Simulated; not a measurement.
# Band structure of TiS₂, by element

TiS₂, trigonal, space group P3̄m1 (No. 164), a = 3.412 Å and c = 5.695 Å. An r²SCAN calculation by the program (a plane-wave cutoff of 500 eV and 12 × 12 × 6 k-points). The size of the dots shows how much of each state lies on each element, as shares of the weight projected on atoms.

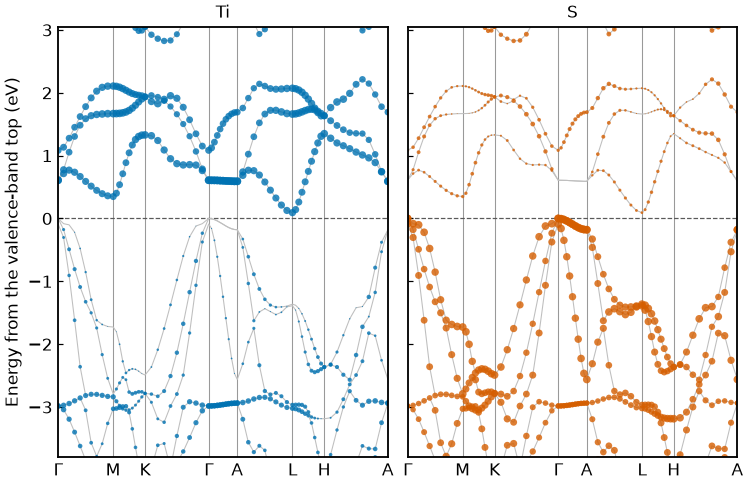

At the valence-band top, at Γ, nearly all of the weight lies on S. At the conduction-band bottom, at L, 88 % of the weight lies on Ti and 12 % on S. Along this path the valence-band top lies at Γ and the conduction-band bottom at L. The gap between them is 0.09 eV and indirect; the smallest vertical gap is 0.61 eV, at Γ.

Run time: 27 s on 2 threads of Intel Xeon Platinum 8488C (Sapphire Rapids), shared host (SCF, bands and DOS, r2SCAN, TiS2, 3 atoms, k-mesh 12×12×6, cutoff 500 eV, dense mesh 18×18×8).
